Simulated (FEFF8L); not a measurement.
# CaPd₂Ge₂: extended fine structure at the Pd K edge

CaPd₂Ge₂ in the tetragonal space group I4/mmm, with a = 4.309 Å and c = 10.112 Å. The EXAFS of the Pd atoms was computed with FEFF from the structure: scattering paths within 5.2 Å, amplitude factor 1. Left: the oscillations, weighted by k². Right: the size of their Fourier transform over k from 3 to 14.5 1/Å. Ticks at the foot mark the neighbours' distances.

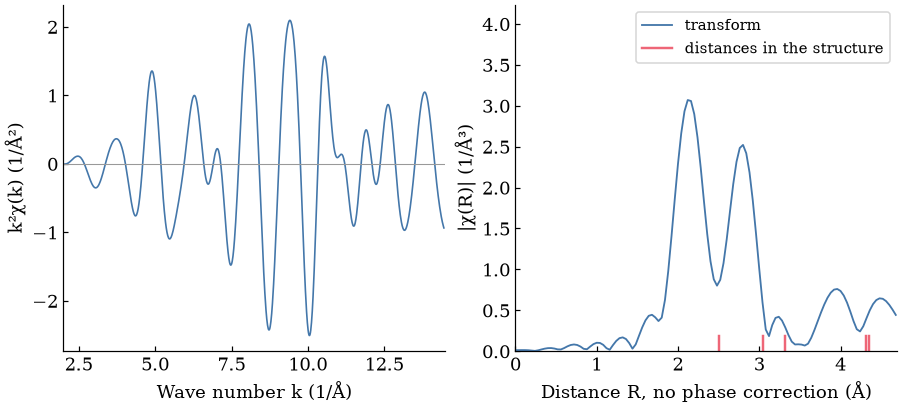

The transform's highest peak stands at 2.14 Å, 0.37 Å short of the nearest shell (four Ge at 2.50 Å): without a phase correction peaks appear at too small a distance. Farther out follow four Pd at 3.05 Å, four Ca at 3.32 Å and four Pd at 4.31 Å. The damping is that of 20 K in a Debye model with an assumed Debye temperature of 230 K. As all pairs share one Debye temperature, stiff bonds come out too soft and soft ones too stiff. The cell is a computed one, so distances may differ a little from measured ones.

The run (FEFF8L, EXAFS paths, CaGe2Pd2, core hole full) took 0.62 s on 1 thread of Arm Neoverse V2, shared host.
